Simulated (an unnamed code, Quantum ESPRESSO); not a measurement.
# CsH (Pm-3m): potentials for phonons, part 3 of 3

Wanted: the same phonon run on CsH (Pm-3m) at several levels.

Quantum ESPRESSO 7.5; DFT LDA, scalar-relativistic, plane waves, PseudoDojo norm-conserving pseudopotentials.

So far, mean static dielectric tensor (ions relaxed, fixed cell): step 6 (modes with the sum rule) 12.4.

**10. Zone-centre response, LDA, GBRV ultrasoft**

Level of this step: DFT LDA, scalar-relativistic, plane waves, GBRV ultrasoft pseudopotentials (Quantum ESPRESSO).

It starts from a fresh copy of the ground state of step 9.

ph.in

```
phonons
 &inputph
    prefix='x',
    outdir='./tmp',
    fildyn='g.dyn',
    tr2_ph=1.0d-18,
    epsil=.true.,
 /
0.000000000 0.000000000 0.000000000
```

Run with:

```sh
$ OMP_NUM_THREADS=1 mpirun -n 2 ph.x -nk 2 -in ph.in > ph.out
```

The program printed:

```text
[banners, grids, parts of the stress and lines that vanish by symmetry left out]
[banner, memory and clock lines left out]
Program PHONON v.7.5

[...]
Exchange-correlation= PZ
                           (   1   1   0   0   0   0   0)
[...]
kinetic-energy cut-off    =      40.0000  Ry
     charge density cut-off    =     240.0000  Ry
     convergence threshold     =      1.0E-18
[...]
Exchange-correlation= PZ
                           (   1   1   0   0   0   0   0)
[...]
q = (   0.0000000   0.0000000   0.0000000 )
     49 Sym.Ops. (with q -> -q+G )
     G cutoff =  286.0687  (  20341 G-vectors)     FFT grid: ( 36, 36, 36)
     G cutoff =  190.7125  (  11067 G-vectors)  smooth grid: ( 27, 27, 27)
     number of k points=    20
[...]
Mode symmetry, O_h (m-3m)  point group:
[...]
Dielectric constant
[...]
End of electric fields calculation
          Dielectric constant in cartesian axis
[...]
Ey  (        0.00000        1.16949        0.00000 )
      Ez  (        0.00000        0.00000        1.16949 )
           atom    2  H     Mean Z*:       -1.17425
      Ex  (       -1.17425        0.00000        0.00000 )
      Ey  (        0.00000       -1.17425        0.00000 )
      Ez  (        0.00000        0.00000       -1.17425 )
          Effective charges Sum: Mean:       -0.00476
[...]
Effective charges (d Force / dE) in cartesian axis with asr applied:
           atom    1  Cs    Mean Z*:        1.17187
[...]
atom    2  H     Mean Z*:       -1.17187
[...]
q = (    0.000000000   0.000000000   0.000000000 )
[...]
freq (    1) =      -0.170408 [THz] =      -5.684193 [cm-1]
     freq (    2) =      -0.170408 [THz] =      -5.684193 [cm-1]
     freq (    3) =      -0.170408 [THz] =      -5.684193 [cm-1]
     freq (    4) =      12.585549 [THz] =     419.808716 [cm-1]
     freq (    5) =      12.585549 [THz] =     419.808716 [cm-1]
     freq (    6) =      12.585549 [THz] =     419.808716 [cm-1]
[...]
Mode symmetry, O_h (m-3m)  point group:
     freq (   1-   3) =         -5.7  [cm-1]   --> T_1u G_15  G_4- I
     freq (   4-   6) =        419.8  [cm-1]   --> T_1u G_15  G_4- I
```

This step gave:

| Property | Result |
| --- | --- |
| miss of the charge sum rule | 0.004760 e |
| largest acoustic frequency at the zone centre before the sum rule | -5.68 cm⁻¹ |
| highest optical zone-centre mode (no LO-TO term) | 419.8 cm⁻¹ |
| lowest optical zone-centre mode | 419.8 cm⁻¹ |
| mean high-frequency dielectric constant | 4.261 |
| largest Born charge in size (third of the trace) | 1.174 e |

Optical modes; normalised displacements of the dynamical-matrix file. Modes at Γ, with each element's share of the kinetic energy:

| mode | frequency (cm⁻¹) | symmetry | Cs % | H % |
| --- | --- | --- | --- | --- |
| 1 | 419.8 | T1u | 1 | 99 |
| 2 | 419.8 | T1u | 1 | 99 |
| 3 | 419.8 | T1u | 1 | 99 |

The acoustic modes at Γ come out as far as 5.7 cm⁻¹ from zero, where they should vanish, a small numerical error; the Born charges miss their sum rule by 0.0048 e, which is good.

**11. Modes with the sum rule, LDA, GBRV ultrasoft**

dynmat.in

```
 &input
    fildyn='g.dyn',
    asr='simple',
    lperm=.true.,
 /
```

Run with:

```sh
$ dynmat.x -in dynmat.in > dynmat.out
```

The program printed:

```text
[banners, grids, parts of the stress and lines that vanish by symmetry left out]
[banner, memory and clock lines left out]
Program DYNMAT v.7.5

     Reading Dynamical Matrix from file g.dyn
     ...Force constants read
     ...epsilon and Z* read
     A direction for q was not specified:TO-LO splitting will be absent

     Polarizability (A^3 units)
     multiply by 0.479190 for Clausius-Mossotti correction
        12.411242    0.000000    0.000000
         0.000000   12.411242    0.000000
[...]
IR activities are in (D/A)^2/amu units

# mode   [cm-1]    [THz]      IR
    1     -0.00   -0.0000    0.0000
    2     -0.00   -0.0000    0.0000
    3     -0.00   -0.0000    0.0000
    4    419.79   12.5849   31.6700
    5    419.79   12.5849   31.6700
    6    419.79   12.5849   31.6700

Electronic dielectric permittivity tensor (relative, adimensional)
[...]
... with zone-center polar mode contributions
[...]
-0.000000   12.273854    0.000000
        -0.000000    0.000000   12.273854
```

This step gave:

```
mean static dielectric constant : 12.27
```

Zone-centre frequencies as printed; negative means imaginary. Modes:

| mode | frequency (cm⁻¹) |
| --- | --- |
| 1 | 0 |
| 2 | 0 |
| 3 | 0 |
| 4 | 419.8 |
| 5 | 419.8 |
| 6 | 419.8 |

With LDA and GBRV ultrasoft the highest optical mode lies at 420 cm⁻¹, +1.0 % from the first level, in a cell 0.5 % smaller.

**12. The ladder**

Simple sum rule. Levels:

| functional | potentials | ecutwfc (Ry) | volume (Å³/atom) | pressure (GPa) | gap (eV) | mode 4 (cm⁻¹) | mode 5 (cm⁻¹) | mode 6 (cm⁻¹) | mean ε∞ |
| --- | --- | --- | --- | --- | --- | --- | --- | --- | --- |
| LDA | PseudoDojo norm-conserving | 74 | 24.05 | -0.01 | 2.42 | 415.6 | 415.6 | 415.6 | 4.252 |
| LDA | GBRV ultrasoft | 40 | 23.92 | 0 | 2.426 | 419.8 | 419.8 | 419.8 | 4.261 |

**13. Cross-check with the unnamed code**

A second program on the same cell, potentials, cutoff and meshes tests the implementation of the phonon response, not its convergence. Its field response is summed in its own way. Its k mesh is centred on Γ.

This step: DFT LDA, scalar-relativistic, plane waves, PseudoDojo norm-conserving pseudopotentials (unnamed code).

input.yaml

```yaml
crystal:
  lattice:
    - [3.636554869, 0.0, 0.0]
    - [0.0, 3.636554869, 0.0]
    - [0.0, 0.0, 3.636554869]
  atoms:
    - { symbol: Cs, position: [0.0, 0.0, 0.0] }
    - { symbol: H, position: [0.5, 0.5, 0.5] }
kpoints:
  mp_grid: { grid: [6, 6, 6] }
hamiltonian:
  xc: lda
  pseudopotentials: { kind: nc, accuracy: standard }
scf:
  occupations: { method: fixed }
output:
  eigenvalues: true
basis:
  ecutwfc: 1006.821
phonons:
  method: dfpt
  dielectric: true
  rigid_motions: translations
```

Run with:

```sh
$ dft run input.yaml --threads 2 --pin off --max-ram 4096MiB --backend cpu --events-out ev --progress --plain --runs-dir out
```

The program printed:

```text
Warning: basis.ecutwfc = 1006.821 eV is below the records' recommended 1006.821291 eV, and the density's cutoff is lower with it unless basis.ecutrho_ratio is high enough to keep the records' density cutoff: compare with a run at a higher cutoff
Engine: dft, x86_64-unknown-linux-gnu
Pseudopotentials: kind: nc
Pseudopotential: Cs, nc, valence charge 9, recommended cutoff 653.07327 eV (normal), Cs.nc.paw (PseudoDojo's, or run here from an input of PseudoDojo's; its table is named by hamiltonian.pseudopotentials.accuracy)
Pseudopotential: H, nc, valence charge 1, recommended cutoff 1006.821291 eV (normal), H.nc.paw (PseudoDojo's, or run here from an input of PseudoDojo's; its table is named by hamiltonian.pseudopotentials.accuracy)
Functional definition: SPW92
  exchange = slater_x
  correlation = pw_c
Crystal: 2 atoms, lattice volume = 48.092 Å³
Basis set: ecut = 1006.821 eV, 3431 PW (Γ), exchange–correlation on 80×80×80 points (8 copies of the dense FFT grid, shifted against one another)
Bands: 9, of which v1, the nominal top of the filled ones, is band 5 counted from 1 (4 counted from 0)
Symmetry: 48 space group operations
k-points: 40 of 216 (irreducible under 8 space group operations, time reversal used)
Non-local potential: Cs, projectors of the file, l = 0: 2, l = 1: 2, l = 2: 2, l = 3: 2
Non-local potential: H, projectors of the file, l = 0: 2, l = 1: 1
Initial density: superposition of atomic densities (chi_scale 0.1, normalization cell, long waves kept (reshape's long-wave potential 0.00 eV rms))
Initial wavefunctions: pseudopotential atomic-orbital guess
Functional: x = slater, c = lda
SCF iter   1: F=—  HF=-654.355796 eV  |F-HF|=—  |Δ(HF+E_count)|=         —  Δρ=3.92e-2  dr2=1.22e0  ethr=3.10e-3  ⟨swp⟩=5.4  Hψ=2435  notcnv=0  defer=69
preconditioner: auto → none  [insulator: Δε(μ)=3.588 eV  Ē_g=11.808 eV  n_scr=6 (ndim 8)  ℏωp=15.1 eV  f_vac=0.000  ε∞_Penn≈2.6]
SCF iter   2: F=—  HF=-653.877144 eV  |F-HF|=—  |Δ(HF+E_count)|=   4.79e-1  Δρ=5.05e-3  dr2=1.79e-2  ethr=3.10e-3  ⟨swp⟩=3.1  Hψ=898  notcnv=0  defer=78
SCF iter   3: F=—  HF=-653.874844 eV  |F-HF|=—  |Δ(HF+E_count)|=   2.30e-3  Δρ=2.57e-3  dr2=1.92e-3  ethr=1.79e-4  ⟨swp⟩=2.5  Hψ=832  notcnv=0  defer=79
SCF iter   4: F=—  HF=-653.875356 eV  |F-HF|=—  |Δ(HF+E_count)|=   5.12e-4  Δρ=3.90e-4  dr2=6.36e-5  ethr=1.92e-5  ⟨swp⟩=2.1  Hψ=472  notcnv=0  defer=79
SCF iter   5: F=—  HF=-653.875352 eV  |F-HF|=—  |Δ(HF+E_count)|=   4.28e-6  Δρ=5.30e-5  dr2=1.23e-6  ethr=6.36e-7  ⟨swp⟩=2.4  Hψ=576  notcnv=0  defer=79
SCF iter   6: F=—  HF=-653.875344 eV  |F-HF|=—  |Δ(HF+E_count)|=   8.18e-6  Δρ=4.98e-6  dr2=1.10e-8  ethr=1.23e-8  ⟨swp⟩=2.2  Hψ=572  notcnv=0  defer=76
SCF iter   7: F=—  HF=-653.875344 eV  |F-HF|=—  |Δ(HF+E_count)|=   2.16e-9  Δρ=7.82e-7  dr2=2.84e-10  ethr=1.10e-10  ⟨swp⟩=2.5  Hψ=592  notcnv=0  defer=76
SCF iter   8: F=-653.875344 eV  HF=-653.875344 eV  |F-HF|=2.27e-13  |Δ(HF+E_count)|=  4.81e-11  Δρ=5.82e-8  dr2=1.02e-12  ethr=1.00e-12  ⟨swp⟩=14.7  Hψ=4406  notcnv=0
SCF 1 converged in 8 iterations: F = -653.875344 eV  dr2 = 1.02e-12
DFPT response loops at Γ: preconditioner auto → none (the input reference at scf.mixing.eps_inf says where Resta's filter doesn't serve); β = 0.50; Broyden in place of MSR1
── the response to a field inside a basis, on 6×6×6 k-points: an SCF that follows is theirs, and a resumed run solves both again ──
Bands: 6, of which v1, the nominal top of the filled ones, is band 5 counted from 1 (4 counted from 0)
k-points: 10 of 216
Initial density: handed on by an earlier stage of this run
Initial wavefunctions: pseudopotential atomic-orbital guess (no wavefunctions were taken with the density)
Eigensolver: Dense (10 Hₖ)
SCF iter   1: F=—  HF=-653.875048 eV  |F-HF|=—  |Δ(HF+E_count)|=         —  Δρ=4.32e-5  dr2=3.43e-7  ethr=1.00e-1
preconditioner: auto → none  [insulator: Δε(μ)=3.040 eV  Ē_g=10.268 eV  n_scr=6 (ndim 8)  ℏωp=15.1 eV  f_vac=0.000  ε∞_Penn≈3.2]
SCF iter   2: F=-653.875048 eV  HF=-653.875048 eV  |F-HF|=3.67e-8  |Δ(HF+E_count)|=   2.57e-8  Δρ=2.12e-5  dr2=3.07e-8  ethr=3.43e-9
SCF 1 converged in 2 iterations: F = -653.875048 eV  dr2 = 3.07e-8
DFPT response loops at Γ: mixed as the last ones told, above
WARN: field response: ε∞ stands inside a basis, on 6×6×6 points; the force constants stand on the 6×6×6 k-mesh, whose period is 11.11 times the interband length at k = (-0.5000, -0.5000, -0.5000), direct gap 2.420 eV, under 14: take them and everything formed from them as unconverged, and compare with a denser kpoints.mp_grid
SCF converged after 8 iterations
Free energy (F): -653.875344 eV
Harris-Foulkes:  -653.875344 eV  (|F-HF|=2.27e-13)
Internal energy: -653.875344 eV  (E = F + TS)
E sigma→0 (E₀):  -653.875344 eV
Fermi energy:    5.380832 eV
--- Per-component energies (eV) ---
  E_band       = -40.663047
  E_kinetic    = 155.308525
  E_local      = -280.023213  (includes V_loc(G=0)·N_el)
  E_nonlocal   = 89.896014
  E_hartree    = 66.842653
  E_xc         = -196.692479
  E_vxc        = -139.529676  (∫ρ·V_xc dr)
  E_ewald      = -489.206845
  E_smearing   = -0.000000  (= −TS)
  E_closure    = 0.000000  (closes the sum)
  Σ components = -653.875344   (vs F -653.875344, Δ=0.00e0)
--- Band table (eV; the first three rows and the last of 40) ---
  k-point 0: bands = ["-16.4486", "-2.1159", "-2.1159", "-2.1159", "3.2244", "8.5271", "8.5271", "13.6552", "15.7774"]
  k-point 1: bands = ["-16.3873", "-2.7878", "-2.0589", "-2.0589", "3.7451", "8.7125", "9.1872", "12.6986", "13.7617"]
  k-point 2: bands = ["-16.2595", "-3.8455", "-1.9411", "-1.9411", "4.7186", "8.8863", "9.1622", "12.2538", "12.2538"]
  k-point 39: bands = ["-15.7200", "-3.4791", "-3.4791", "-3.4791", "5.3808", "7.8011", "7.8011", "7.8011", "17.4230"]
--- Phonons (Γ-DFPT): 2 representative perturbations + reference, on 40 of 216 k-points (Σ response iterations 6) ---
  k mesh reduced under 8 symmetry operations, with k and −k counted as one. Each operation leaves every solved perturbation unchanged. A smaller set is not considered because the run solves the response to a homogeneous field
  ASR residual: 2.615e-5 → 0.000e0 eV/Å²; symmetrization residual: 5.743e-8 eV/Å²
  ASR residual per site (eV/Å²): 2.62e-5 9.47e-6
  Γ frequencies (cm⁻¹): 0.00 0.00 0.00 415.68 415.68 415.68
  ε∞ (high-frequency dielectric tensor):
        4.204096     0.000000     0.000000
        0.000000     4.204096     0.000000
        0.000000     0.000000     4.204096
  ε⁰ (static dielectric tensor: ions relaxed, cell fixed):
       12.192346     0.000000     0.000000
        0.000000    12.192346    -0.000000
        0.000000    -0.000000    12.192346
  ε⁰ − ε∞ (ionic part):
        7.988251     0.000000     0.000000
        0.000000     7.988251    -0.000000
        0.000000    -0.000000     7.988251
  softest optical mode at Γ: 415.68 cm⁻¹; the repairs (sum rule, projections) moved no ω² at Γ by more than (1.63 cm⁻¹)²
  Born effective charges Z* (e; rows j = field, columns β = displacement):
    site 0:
         1.16172    0.00000    0.00000
        -0.00000    1.16172   -0.00000
         0.00000    0.00000    1.16172
    site 1:
        -1.16172   -0.00000    0.00000
         0.00000   -1.16172    0.00000
         0.00000    0.00000   -1.16172
  Z* charge neutrality: 7.588e-4 e pre-enforcement
  solved inside a basis spanned on kpoints, on 6×6×6 k-points, its susceptibility summed on 10×10×10: ε∞ is read to err by 1.6e-2, Z* by 9.9e-3 e (field_mesh: kpoints solves on kpoints); Z* is corrected for what the basis lacks
  optical modes at Γ without the LO–TO term, one row a degenerate level:
      ω (cm⁻¹)  modes    IR ((D/Å)²/amu)
        415.68      3            93.3697
  optical modes at Γ + LO–TO along q̂ = [1.0000, 0.0000, 0.0000]:
      ω (cm⁻¹)  modes    IR ((D/Å)²/amu)
        415.68      2            62.2465
        707.89      1            31.1232
  optical modes at Γ + LO–TO along q̂ = [0.0000, 1.0000, 0.0000]:
      ω (cm⁻¹)  modes    IR ((D/Å)²/amu)
        415.68      2            62.2465
        707.89      1            31.1232
  optical modes at Γ + LO–TO along q̂ = [0.0000, 0.0000, 1.0000]:
      ω (cm⁻¹)  modes    IR ((D/Å)²/amu)
        415.68      2            62.2465
        707.89      1            31.1232
```

It took 12 s on 2 threads; peak memory 0.57 GiB; 17 s of CPU time.

Numbers from this step:

- gap on the k-mesh: 2.420 eV
- volume per atom: 24.05 Å³
- sum-rule residual before enforcement: 2.62e-5 eV/Å²
- miss of the charge sum rule: 7.59e-4 e
- estimated error of the dielectric tensor: 0.01626
- estimated error of the Born charges: 0.009905 e
- highest optical zone-centre mode (no LO-TO term): 415.7 cm⁻¹
- lowest optical zone-centre mode: 415.7 cm⁻¹
- mean high-frequency dielectric constant: 4.204
- largest Born charge in size (third of the trace): 1.162 e
- mean static dielectric constant: 12.19
- highest mode moved by the LO-TO term: 707.9 cm⁻¹

Transverse modes. Lines of the infrared spectrum (strongest = 100):

| position (cm⁻¹) | label | IR intensity ((D/Å)²/amu), degenerate modes summed, relative |
| --- | --- | --- |
| 416 | T1u | 100 |

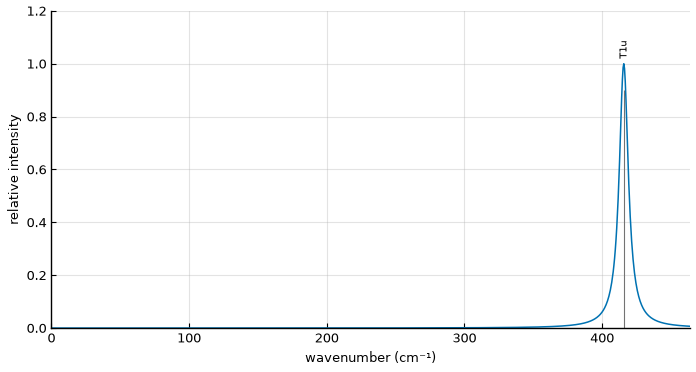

The infrared spectrum, broadened with Lorentzians of width 8 cm⁻¹; bars mark the lines.

The log warns that the force constants on this k mesh are to be taken as unconverged.

**14. Side by side: QE PseudoDojo and the unnamed code, PseudoDojo**

Worked out from the results:

| Item | Value |
| --- | --- |
| root-mean-square difference | 0.04 cm⁻¹ |
| largest difference | 0.04 cm⁻¹ |

Frequencies side by side, by row:

| q (reciprocal lattice) | mode | QE PseudoDojo (cm⁻¹) | unnamed code, PseudoDojo (cm⁻¹) |
| --- | --- | --- | --- |
| 0 0 0 | 1 | 0 | 0 |
| 0 0 0 | 2 | 0 | 0 |
| 0 0 0 | 3 | 0 | 0 |
| 0 0 0 | 4 | 415.6 | 415.7 |
| 0 0 0 | 5 | 415.6 | 415.7 |
| 0 0 0 | 6 | 415.6 | 415.7 |

The two runs side by side. Further quantities:

| quantity | QE PseudoDojo | unnamed code, PseudoDojo |
| --- | --- | --- |
| mean ε∞ | 4.252 | 4.204 |
| largest Born charge in size (e; the first before, the second after the charge sum rule) | 1.176 | 1.162 |

At the zone centre the largest difference (acoustic modes at Γ apart) is 0.010 % of the highest mode.

**15. Results**

| Quantity | Value |
| --- | --- |
| space group after relaxation | Pm-3m |
| volume per atom | 24.0 Å³ |
| gap on the k-mesh | 2.42 eV |
| highest optical zone-centre mode (no LO-TO term) | 415.6 cm⁻¹ |
| highest mode moved by the LO-TO term | 710.0 cm⁻¹ |
| mean high-frequency dielectric constant | 4.25 |
| largest Born charge in size (third of the trace) | 1.18 e |
| mean static dielectric constant | 12.4 |
| imaginary optical modes at the zone centre, first level (no q mesh in this session) | none |
| highest listed optical mode, LDA with PseudoDojo NC | 415.6 cm⁻¹ |
| highest listed optical mode, LDA with GBRV ultrasoft | 419.8 cm⁻¹ |
| largest difference from the unnamed code, PseudoDojo | 0.04 cm⁻¹ |

Counted from their means, the levels span 0.5 % in volume and 1.0 % in the highest listed mode, with one functional throughout. At the LDA level the optical modes of CsH (Pm-3m) at the zone centre (no LO-TO term) lie at 416 cm⁻¹. Along the directions run, the highest mode that the macroscopic field moves lies at 710 cm⁻¹. Lattice motion raises the mean dielectric constant from 4.252 to 12.40. The Lyddane-Sachs-Teller relation holds: (ωLO/ωTO)² is 2.92 and ε₀/ε∞ is 2.92. QE PseudoDojo and the unnamed code, PseudoDojo agree to 0.04 cm⁻¹ (0.010 % of the highest mode compared) on all solved modes but the acoustic ones at Γ, without the LO-TO term. The highest LO mode, which hangs on the field response, is 710 against 708 cm⁻¹. These are harmonic frequencies at zero temperature: anharmonic shifts and linewidths and thermal expansion are left out. Spin-orbit coupling is left out, which can matter for the heavy elements here. The LDA runs differ in the fit of the correlation energy, Perdew-Zunger in some and Perdew-Wang in others. The unnamed code's log warns that force constants on this k mesh are to be taken as unconverged, an error that the frequencies of both programs share. The structure comes from a database and need not be the phase that is stable at ambient conditions.

[Host names and launcher messages were left out of these logs when they were recorded.]

[Logs are printed without paths, hosts, clocks, repeated set-up lines and the standing remarks that a program may print on its own settings, such as how far it seeks lower states.]

[Hosts, paths, dates, database ids (printed as entryN), source tags and the programs' standing remarks are cut or masked in the printed files.]
